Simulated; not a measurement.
# Single-point calculation of Li$_{2}$Br$_{2}$

The run: single-point calculation of Li$_{2}$Br$_{2}$, multiplicity 3. Method and program: UKS r2SCAN-D4/def2-TZVP.

The geometry comes from this level: r2SCAN-D4/def2-TZVP.

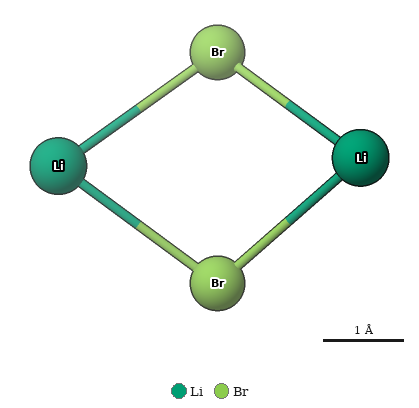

The structure as given in the input (ball-and-stick view, seen at a tilt). Sticks mark near contacts. Bond lengths as drawn: Br–Li 2.48 Å.

Input:
```yaml
crystal:
  periodic: [false, false, false]
  atoms:
    - {symbol: Li, position_ang: [0.684142, -1.796427, 0.339572]}
    - {symbol: Li, position_ang: [-0.964012, 1.538417, -0.717284]}
    - {symbol: Br, position_ang: [-0.942959, -0.101754, 1.149373]}
    - {symbol: Br, position_ang: [1.222830, 0.359765, -0.771661]}
basis:
  gaussian: {orbitals: def2-TZVP, initial_orbitals: start.molden}
magnetization: {spin_polarized: true, initial_magnetization: 2}
hamiltonian: {xc: r2scan, dispersion: d4}
scf: {omitted_lower_state_checks: [starts]}
output: {orbitals: {seedname: orbitals}}
```

Machine: 4 threads of Arm Neoverse V1, 23 GiB of memory available, shared host.

Launch command:
```bash
dft run in.yaml --threads 4 --pin off --events-out ev --progress --plain --max-ram 3916MiB
```

The program's output:
```
Functional definition: r2SCAN
  name "r2SCAN"
  cite "Furness, Kaplan, Ning, Perdew & Sun, J. Phys. Chem. Lett. 11, 8208 (2020) doi:10.1021/acs.jpclett.0c02405"
  cite "Furness, Kaplan, Ning, Perdew & Sun, J. Phys. Chem. Lett. 11, 9248 (2020) doi:10.1021/acs.jpclett.0c03077"
  parent r2scan
  parameter k0 = 0.174
  parameter k1 = 0.065
  parameter a1 = 4.9479
  exchange = r2scan_x(k0 = k0, k1 = k1, a1 = a1)
  correlation = r2scan_c
these checks for a lower state are left out or cut short: starts
1010 factors; their error is unknown
mean field evaluation 1: about -140502.4352 eV, gradient 6.4e0 eV
mean field evaluation 2: about -140502.4739 eV, gradient 7.1e-2 eV
mean field evaluation 4: about -140502.4245 eV, gradient 6.9e-4 eV
mean field -140502.42452741 eV, -5163.3688654183 hartree, gradient 2.5e-5 eV, S^2 2.003991; 0 other end points of the search recorded, 0 dependent functions left out
reference -140502.42455980 eV, -5163.3688666089 hartree; 39, 37 occupied and 85, 87 virtual orbitals, 1010 factors
Total energy: -140502.44161877 eV, -5163.3694935144 hartree
Checks for a lower state left out: starts
```

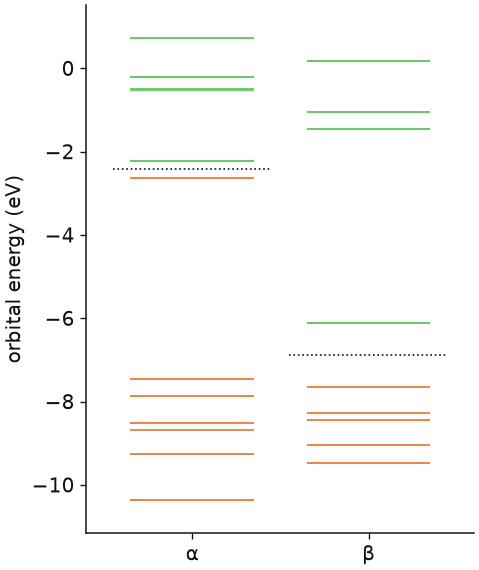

Orbital energies near the frontier for α and β spins; the dotted line parts filled from empty levels, and levels within 0.02 eV of each other stand side by side. α: highest filled −2.62 eV, lowest empty −2.23 eV, 0.39 eV apart; β: highest filled −7.65 eV, lowest empty −6.12 eV, 1.53 eV apart.

Summary:

```json
{"quantity": "outcome", "value": "converged"}
{"quantity": "total energy", "value": "−140502.4416 eV"}
{"quantity": "mean-field energy", "value": "−140502.4246 eV"}
{"quantity": "dispersion energy", "value": "−0.0171 eV"}
{"quantity": "⟨S²⟩", "value": "2.004"}
{"quantity": "SCF solution under orbital rotations", "value": "stable"}
{"quantity": "HOMO (either spin)", "value": "−2.62 eV"}
{"quantity": "LUMO (either spin)", "value": "−6.12 eV"}
{"quantity": "wall time", "value": "6.5 s (CPU time 24 s)"}
{"quantity": "peak memory", "value": "0.32 GiB"}
```
